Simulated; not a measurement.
# Hyperfine shifts in LiTiFeO4 from spin-polarised DFT

Wanted: contact shifts and dipolar anisotropies of 7Li, 17O and 47Ti in paramagnetic LiTiFeO4 at 320 K.

Method: DFT, PBEsol+U, plane-wave PAW, default files (PAW set soft_2), collinear spin, scalar-relativistic.

## Step 1: Starting point

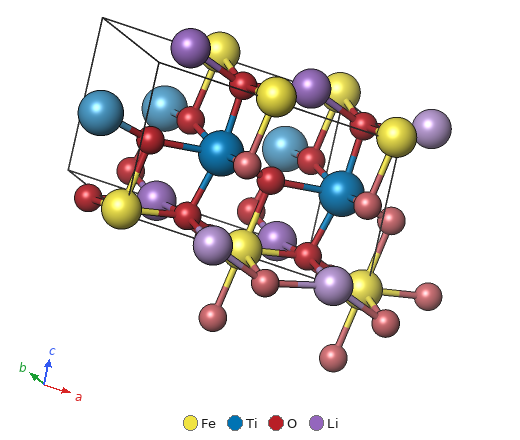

Start, viewed slightly off an axis; iron yellow, titanium blue, oxygen red, lithium purple. Some periodic images of atoms are drawn too.

The cell is a computed entry of the Materials Project; it need not be the form that is stable at ambient conditions. The run's cell holds 14 atoms, a multiple of the primitive cell, so that one ion can be reversed against another. The atoms were relaxed beforehand at this level of theory at fixed cell, with all moments parallel.

## Step 2: All moments parallel

With all Fe moments parallel, the spin density at each nucleus is that of the fully magnetised paramagnet. A Hubbard U holds the open shell closer to the ion than the plain functional does, which changes how much spin reaches the ligands.

The input, input.yaml:

```yaml
crystal:
  lattice:
    - [7.90587824, 0.0, 0.0]
    - [-0.00154276, 3.99059173, 0.0]
    - [-1.96970056, -1.99111148, 4.66820179]
  atoms:
    - { symbol: Fe, position: [0.4866084561, 0.0149486329, 0.0268170839], spin: 5.0 }
    - { symbol: Fe, position: [0.9866084561, 0.0149486329, 0.0268170839], spin: 5.0 }
    - { symbol: Ti, position: [0.3813117288, 0.241312319, 0.5345197427] }
    - { symbol: Ti, position: [0.8813117288, 0.241312319, 0.5345197427] }
    - { symbol: O, position: [0.0956996459, 0.2375715358, 0.4707922845] }
    - { symbol: O, position: [0.5956996459, 0.2375715358, 0.4707922845] }
    - { symbol: O, position: [0.2573596046, 0.0588764521, 0.1125177516] }
    - { symbol: O, position: [0.7573596046, 0.0588764521, 0.1125177516] }
    - { symbol: O, position: [0.3789488645, 0.8023340502, 0.5846499649] }
    - { symbol: O, position: [0.8789488645, 0.8023340502, 0.5846499649] }
    - { symbol: O, position: [0.4685320929, 0.4813745713, 0.9532790128] }
    - { symbol: O, position: [0.9685320929, 0.4813745713, 0.9532790128] }
    - { symbol: Li, position: [0.2470156072, 0.5326304388, 0.0674241596] }
    - { symbol: Li, position: [0.7470156072, 0.5326304388, 0.0674241596] }
magnetization:
  spin_polarized: true
kpoints:
  mp_grid: { grid: [4, 7, 5] }
scf:
  lower_state_search: "off"
  occupations: { method: fermi_dirac, width: 0.02 }
hamiltonian:
  xc: pbesol
  hubbard: [{ species: Fe, l: d, u_eff: 4 }]
output:
  efg:
    contact_densities: true
    quadrupole_moments_barn: { Ti: 0.302, O: -0.02558, Li: -0.0401 }
  forces: false
  write_density: true
  write_potential: true
  elf: true
  volumetric_format: npy
```

On the command line:

```
$ dft run input.yaml --threads 4 --pin off --max-ram 8192MiB --backend cpu --events-out ev --progress --plain --runs-dir out
```

Numbers of over 12 decimals in the logs are rounded to 6 here.

The program printed:

```text
[a pick of lines, long numbers rounded; other set-up, energy and force rows are left out]
Functional definition: PBEsol
Crystal: 14 atoms, lattice volume = 147.278 Å³
Basis set: ecut = 420 eV, 2873 PW (Γ)
Symmetry: 2 space group operations
Magnetic group: BNS 1.1 (UNI 1), of the structure as read, at distance tolerance 5.3e-5 Å
k-points: 71 of 140 (time reversal used)
Functional: x = pbesol(κ = 0.804, μ = 0.123457), c = pbesol(β = 0.046)
SCF iter   1: F=—  HF=-18745.228912 eV  |F-HF|=—  |Δ(HF+E_count)|=         —  Δρ=8.09e-2 (↑3.24e-2 ↓8.09e-2)  dr2=1.41e1  dr2_m=1.61e0  M=9.355 μB ∫|m|=9.355 μB  β_m=0.30  ethr=3.10e-3  ⟨swp⟩=6.2  Hψ=36107  notcnv=0  defer=50
preconditioner: auto → Kerker (q_TF=auto, 2.599 Å⁻¹)  [metal: Δε(μ)=0.005 eV  Ē_g=10.813 eV  σ=0.020 eV  W_gap=0.06  n_scr=46 (ndim 8)  ℏωp=26.3 eV  f_vac=0.005  D(μ)=3.35/eV (n_scr^D=20)]
SCF iter   2: F=—  HF=-18744.621328 eV  |F-HF|=—  |Δ(HF+E_count)|=   6.08e-1  Δρ=2.33e-2 (↑2.33e-2 ↓2.09e-2)  dr2=2.45e0  dr2_m=1.14e-1  M=10.000 μB ∫|m|=10.000 μB  β_m=1.00  ethr=3.10e-3  ⟨swp⟩=2.6  Hψ=21449  notcnv=0  defer=1397
preconditioner: auto → Resta (q_TF=auto, 2.599 Å⁻¹)  ε∞=6.7  [insulator: Δε(μ)=0.809 eV  Ē_g=11.021 eV  σ=0.020 eV  W_gap=1.00  n_scr=46 (ndim 8)  ℏωp=26.3 eV  f_vac=0.004  D(μ)=0.00/eV (n_scr^D=0)  ε∞_Penn≈6.7]
SCF iter   3: F=—  HF=-18744.851568 eV  |F-HF|=—  |Δ(HF+E_count)|=   2.30e-1  Δρ=1.50e-2 (↑1.50e-2 ↓1.42e-2)  dr2=1.19e0  dr2_m=1.34e-2  M=10.000 μB ∫|m|=10.005 μB  β_m=0.30  ethr=2.23e-3  ⟨swp⟩=2.5  Hψ=13382  notcnv=0  defer=1415
SCF iter   4: F=—  HF=-18744.980438 eV  |F-HF|=—  |Δ(HF+E_count)|=   1.29e-1  Δρ=8.89e-3 (↑5.12e-3 ↓8.89e-3)  dr2=1.81e-1  dr2_m=1.98e-2  M=10.000 μB ∫|m|=10.007 μB  β_m=0.30  ethr=1.08e-3  ⟨swp⟩=2.5  Hψ=15908  notcnv=0  defer=1415
SCF iter   5: F=—  HF=-18745.019695 eV  |F-HF|=—  |Δ(HF+E_count)|=   3.93e-2  Δρ=4.03e-3 (↑3.83e-3 ↓4.03e-3)  dr2=5.40e-2  dr2_m=7.98e-3  M=10.000 μB ∫|m|=10.009 μB  β_m=1.00  ethr=1.65e-4  ⟨swp⟩=2.7  Hψ=16494  notcnv=0  defer=1419
SCF iter   6: F=—  HF=-18745.054957 eV  |F-HF|=—  |Δ(HF+E_count)|=   3.53e-2  Δρ=1.78e-3 (↑1.78e-3 ↓1.44e-3)  dr2=1.09e-2  dr2_m=3.53e-4  M=10.000 μB ∫|m|=10.014 μB  β_m=1.00  ethr=4.91e-5  ⟨swp⟩=2.7  Hψ=16381  notcnv=0  defer=1413
SCF iter   7: F=—  HF=-18745.068769 eV  |F-HF|=—  |Δ(HF+E_count)|=   1.38e-2  Δρ=1.25e-3 (↑1.01e-3 ↓1.25e-3)  dr2=5.63e-3  dr2_m=3.54e-4  M=10.000 μB ∫|m|=10.014 μB  β_m=0.30  ethr=9.92e-6  ⟨swp⟩=2.5  Hψ=16786  notcnv=0  defer=1401
SCF iter   8: F=—  HF=-18745.077646 eV  |F-HF|=—  |Δ(HF+E_count)|=   8.88e-3  Δρ=7.73e-4 (↑4.63e-4 ↓7.73e-4)  dr2=1.19e-3  dr2_m=3.18e-4  M=10.000 μB ∫|m|=10.015 μB  β_m=0.30  ethr=5.12e-6  ⟨swp⟩=2.3  Hψ=14807  notcnv=0  defer=1403
SCF iter   9: F=—  HF=-18745.081036 eV  |F-HF|=—  |Δ(HF+E_count)|=   3.39e-3  Δρ=7.32e-4 (↑3.52e-4 ↓7.32e-4)  dr2=6.99e-4  dr2_m=2.83e-4  M=10.000 μB ∫|m|=10.015 μB  β_m=0.30  ethr=1.08e-6  ⟨swp⟩=2.0  Hψ=11964  notcnv=0  defer=1403
SCF iter  10: F=—  HF=-18745.082831 eV  |F-HF|=—  |Δ(HF+E_count)|=   1.79e-3  Δρ=3.69e-4 (↑3.69e-4 ↓3.52e-4)  dr2=3.87e-5  dr2_m=1.53e-4  M=10.000 μB ∫|m|=10.016 μB  β_m=0.30  ethr=6.35e-7  ⟨swp⟩=2.0  Hψ=14885  notcnv=0  defer=1403
SCF iter  11: F=—  HF=-18745.083923 eV  |F-HF|=—  |Δ(HF+E_count)|=   1.09e-3  Δρ=3.27e-4 (↑2.90e-4 ↓3.27e-4)  dr2=9.45e-6  dr2_m=1.24e-4  M=10.000 μB ∫|m|=10.016 μB  β_m=0.30  ethr=3.52e-8  ⟨swp⟩=2.0  Hψ=18295  notcnv=0  defer=1403
SCF iter  12: F=—  HF=-18745.084504 eV  |F-HF|=—  |Δ(HF+E_count)|=   5.81e-4  Δρ=3.18e-4 (↑2.44e-4 ↓3.18e-4)  dr2=1.23e-5  dr2_m=1.02e-4  M=10.000 μB ∫|m|=10.016 μB  β_m=0.65  ethr=8.59e-9  ⟨swp⟩=2.1  Hψ=16968  notcnv=0  defer=1403
SCF iter  13: F=—  HF=-18745.085319 eV  |F-HF|=—  |Δ(HF+E_count)|=   8.14e-4  Δρ=1.02e-4 (↑1.02e-4 ↓9.42e-5)  dr2=6.29e-6  dr2_m=8.15e-6  M=10.000 μB ∫|m|=10.017 μB  β_m=0.79  ethr=8.59e-9  ⟨swp⟩=3.0  Hψ=20451  notcnv=0  defer=1403
SCF iter  14: F=—  HF=-18745.085332 eV  |F-HF|=—  |Δ(HF+E_count)|=   1.34e-5  Δρ=1.20e-4 (↑4.04e-5 ↓1.20e-4)  dr2=3.01e-5  dr2_m=2.61e-6  M=10.000 μB ∫|m|=10.017 μB  β_m=0.64  ethr=5.72e-9  ⟨swp⟩=2.2  Hψ=17087  notcnv=0  defer=1403
SCF iter  15: F=—  HF=-18745.085327 eV  |F-HF|=—  |Δ(HF+E_count)|=   5.21e-6  Δρ=1.47e-5 (↑1.21e-5 ↓1.47e-5)  dr2=5.27e-7  dr2_m=8.26e-8  M=10.000 μB ∫|m|=10.017 μB  β_m=0.68  ethr=5.72e-9  ⟨swp⟩=2.0  Hψ=16950  notcnv=0  defer=1403
SCF iter  16: F=—  HF=-18745.085327 eV  |F-HF|=—  |Δ(HF+E_count)|=   5.74e-8  Δρ=9.74e-6 (↑4.65e-6 ↓9.74e-6)  dr2=2.26e-7  dr2_m=1.93e-8  M=10.000 μB ∫|m|=10.017 μB  β_m=0.65  ethr=4.79e-10  ⟨swp⟩=2.0  Hψ=13807  notcnv=0  defer=1403
iter 17 met the thresholds in force, and the SCF goes on: an eigenvalue changes by 0.20 meV, over its tolerance of 0.07 meV (output.eigenvalues, Limitations)
SCF iter  17: F=-18745.085327 eV  HF=-18745.085327 eV  |F-HF|=3.60e-9  |Δ(HF+E_count)|=   1.28e-8  Δρ=4.27e-6 (↑3.02e-6 ↓4.27e-6)  dr2=3.59e-8  dr2_m=8.45e-9  M=10.000 μB ∫|m|=10.017 μB  β_m=0.82  ethr=9.09e-11  ⟨swp⟩=9.3  Hψ=32527  notcnv=0
SCF iter  18: F=-18745.085327 eV  HF=-18745.085327 eV  |F-HF|=5.06e-10  |Δ(HF+E_count)|=   1.43e-8  Δρ=8.15e-7 (↑5.41e-7 ↓8.15e-7)  dr2=1.81e-9  dr2_m=2.02e-10  M=10.000 μB ∫|m|=10.017 μB  ethr=3.26e-11  ⟨swp⟩=1.0  Hψ=24621  notcnv=0
SCF 1 converged in 18 iterations: F = -18745.085327 eV  dr2 = 1.81e-9
SCF converged after 18 iterations
an eigenvalue changed by more than its tolerance at an iteration that met the thresholds in force, so the SCF went on 1 time: the last check found none over its tolerance
Magnetization: 10.0000 μB (60.0000 up, 50.0000 down)
Absolute magnetization: 10.0171 μB (∫|ρ↑−ρ↓|, with the PAW one-centre terms)
Per-site moments (μB) at R_I (Å): [(3.931433, 0.829883), (3.931433, 0.829883), (0.017860, 0.762299), (0.017860, 0.762299), (0.115545, 0.762299), (0.115545, 0.762299), (0.188422, 0.816239), (0.188422, 0.816239), (0.118478, 0.771365), (0.118478, 0.771365), (0.187442, 0.809938), (0.187442, 0.809938), (0.000929408, 0.821499), (0.000929408, 0.821499)]
Free energy (F): -18745.085327 eV
Fermi energy:    8.526310 eV
--- PAW observables at the nuclei: V_zz in 10²¹ V/m², potentials from the cell's mean, atoms counted from 1 ---
  atom   1  Fe V_zz =    +0.551804   η = 0.3296   by run symmetry: allowed
            electrostatic potential = -3200.062994 V   contact ρ = 100343.265326 e/Å³   contact ρ_s (e/Å³): all electrons -3.696026, valence +6.900057
  atom   2  Fe V_zz =    +0.551804   η = 0.3296   by run symmetry: allowed
            electrostatic potential = -3200.062994 V   contact ρ = 100343.265326 e/Å³   contact ρ_s (e/Å³): all electrons -3.696026, valence +6.900057
  atom   3  Ti V_zz =    -2.723711   η = 0.1034   by run symmetry: allowed   C_q = -19.8894 MHz
            electrostatic potential = -2525.590242 V   contact ρ = 56645.747838 e/Å³   contact ρ_s (e/Å³): all electrons +0.202327, valence +0.246678
  atom   4  Ti V_zz =    -2.723711   η = 0.1034   by run symmetry: allowed   C_q = -19.8894 MHz
            electrostatic potential = -2525.590242 V   contact ρ = 56645.747838 e/Å³   contact ρ_s (e/Å³): all electrons +0.202327, valence +0.246678
  atom   5  O  V_zz =    -3.350615   η = 0.5234   by run symmetry: allowed   C_q = +2.0724 MHz
            electrostatic potential = -622.876212 V   contact ρ = 2144.435726 e/Å³   contact ρ_s (e/Å³): all electrons +0.489305, valence +0.695271
  atom   6  O  V_zz =    -3.350615   η = 0.5234   by run symmetry: allowed   C_q = +2.0724 MHz
            electrostatic potential = -622.876212 V   contact ρ = 2144.435726 e/Å³   contact ρ_s (e/Å³): all electrons +0.489305, valence +0.695271
  atom   7  O  V_zz =    +2.944248   η = 0.0877   by run symmetry: allowed   C_q = -1.8211 MHz
            electrostatic potential = -622.541394 V   contact ρ = 2142.932514 e/Å³   contact ρ_s (e/Å³): all electrons +1.204229, valence +1.513330
  atom   8  O  V_zz =    +2.944248   η = 0.0877   by run symmetry: allowed   C_q = -1.8211 MHz
            electrostatic potential = -622.541394 V   contact ρ = 2142.932514 e/Å³   contact ρ_s (e/Å³): all electrons +1.204229, valence +1.513330
  atom   9  O  V_zz =    -3.926793   η = 0.4854   by run symmetry: allowed   C_q = +2.4288 MHz
            electrostatic potential = -622.793631 V   contact ρ = 2144.183887 e/Å³   contact ρ_s (e/Å³): all electrons +0.493117, valence +0.703041
  atom  10  O  V_zz =    -3.926793   η = 0.4854   by run symmetry: allowed   C_q = +2.4288 MHz
            electrostatic potential = -622.793631 V   contact ρ = 2144.183887 e/Å³   contact ρ_s (e/Å³): all electrons +0.493117, valence +0.703041
  atom  11  O  V_zz =    +3.275646   η = 0.0740   by run symmetry: allowed   C_q = -2.0261 MHz
            electrostatic potential = -622.495333 V   contact ρ = 2142.996985 e/Å³   contact ρ_s (e/Å³): all electrons +1.212717, valence +1.521146
  atom  12  O  V_zz =    +3.275646   η = 0.0740   by run symmetry: allowed   C_q = -2.0261 MHz
            electrostatic potential = -622.495333 V   contact ρ = 2142.996985 e/Å³   contact ρ_s (e/Å³): all electrons +1.212717, valence +1.521146
  atom  13  Li V_zz =    +0.166878   η = 0.3245   by run symmetry: allowed   C_q = -0.1618 MHz
            electrostatic potential = -170.634648 V   contact ρ = 92.996428 e/Å³   contact ρ_s (e/Å³): all electrons +0.016874, valence +0.016560
  atom  14  Li V_zz =    +0.166878   η = 0.3245   by run symmetry: allowed   C_q = -0.1618 MHz
            electrostatic potential = -170.634648 V   contact ρ = 92.996428 e/Å³   contact ρ_s (e/Å³): all electrons +0.016874, valence +0.016560
--- Band table (eV; the first three rows and the last of 142) ---
  k-point 0 ↑: bands = ["-83.2714", "-83.2714", "-49.3980", "-49.3979", "-49.3805", "-49.3794", "-49.3122", "-49.3121", "-48.6607", "-48.6596", "-35.3082", "-35.3068", "-25.1367", "-25.1348", "-25.0603", "-25.0200", "-25.0091", "-24.9973", "-10.5215", "-10.0670", "-9.5118", "-9.4385", "-9.2370", "-9.0693", "-8.7643", "-8.6296", "0.1429", "0.6910", "0.7484", "0.7574", "0.7943", "0.8270", "1.0235", "1.1497", "1.1562",  [...]
  k-point 1 ↑: bands = ["-83.2714", "-83.2714", "-49.3980", "-49.3979", "-49.3805", "-49.3794", "-49.3124", "-49.3122", "-48.6605", "-48.6595", "-35.3083", "-35.3068", "-25.1371", "-25.1350", "-25.0603", "-25.0199", "-25.0090", "-24.9972", "-10.4174", "-10.0681", "-9.5354", "-9.5057", "-9.2219", "-9.0679", "-8.8055", "-8.6358", "0.1412", "0.7021", "0.7416", "0.7660", "0.7930", "0.8192", "1.0239", "1.1571", "1.1600",  [...]
  k-point 2 ↑: bands = ["-83.2714", "-83.2714", "-49.3980", "-49.3979", "-49.3806", "-49.3794", "-49.3127", "-49.3124", "-48.6600", "-48.6592", "-35.3083", "-35.3067", "-25.1379", "-25.1354", "-25.0603", "-25.0199", "-25.0089", "-24.9970", "-10.1525", "-10.0657", "-9.7870", "-9.5036", "-9.1874", "-9.0692", "-8.8840", "-8.6386", "0.1402", "0.7197", "0.7376", "0.7798", "0.7844", "0.7940", "1.0178", "1.1586", "1.1964",  [...]
  k-point 70 ↓: bands = ["-78.3228", "-78.3228", "-48.6326", "-48.6326", "-44.5451", "-44.5451", "-44.5309", "-44.5309", "-44.5035", "-44.5034", "-35.3043", "-35.3043", "-25.0992", "-25.0990", "-25.0379", "-25.0377", "-24.9997", "-24.9995", "-9.6038", "-9.5939", "-9.0769", "-9.0618", "-8.5397", "-8.5341", "-8.4272", "-8.4241", "2.2046", "2.2720", "3.2239", "3.2455", "3.4017", "3.4166", "3.7100", "3.7728", "4.0798", " [...]
Occupation matrices written to <dir>
```

Wall time 1.7 min (4 threads of Arm Neoverse V1, shared host); peak memory 1.5 GiB; 6.6 min of CPU time.

The cell holds 10.00 μB on 2 Fe, so S = 2.50. The contact field is B = (2μ₀/3) μB ρ_s, 7.769 T for 1 e/Å³, and A_iso = γB/(2πS) sums over all ions. The valence part leaves out the polarisation of the shells that the files keep in the core (H has none; for Li and Na most or all inner electrons count as valence):

```tsv
site	atom	atoms in cell	links to Fe	field (T)	valence part (T)	A_iso (MHz)
Li	13	2	5 Fe through links of 87 to 89° (8) and 178° (1)	0.131	0.129	0.868
O(1)	5	2	bonded to 1 Fe at 2.07 Å	3.80	5.40	-8.78
O(2)	7	2	bonded to 2 Fe at 2.01 Å	9.36	11.8	-21.6
O(3)	9	2	bonded to 1 Fe at 2.06 Å	3.83	5.46	-8.85
O(4)	11	2	bonded to 2 Fe at 2.01 to 2.04 Å	9.42	11.8	-21.8
Ti	3	2	4 Fe through links of 95 to 103° (7) and 106° (1)	1.57	1.92	-1.51
```

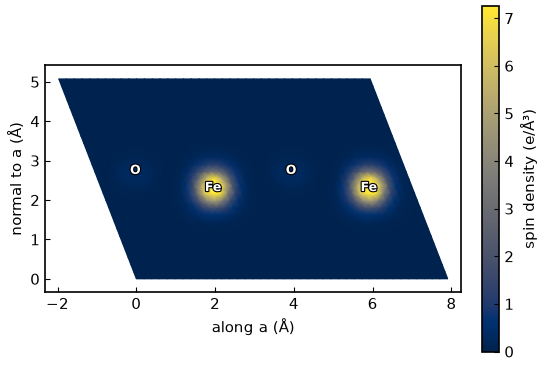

Spin density in the ac plane at fractional y = 0.015, with atoms of Fe and O within 0.2 Å of it. The map starts off the cell's origin, so that atoms lie inside it.

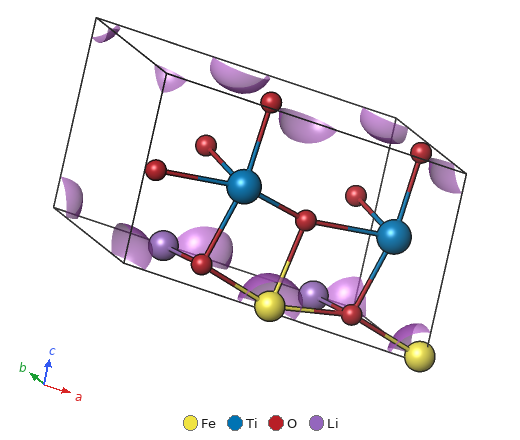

Surface of spin density = 0.52 e/Å³, which holds about 70 % of the integral of its size.

(Continued in part 2 of 2.)

[Logs are printed without paths, hosts, clocks, repeated set-up lines and the standing remarks that a program may print on its own settings, such as how far it seeks lower states.]

[Hosts, paths, dates, database ids (printed as entryN), source tags and the programs' standing remarks are cut or masked in the printed files.]
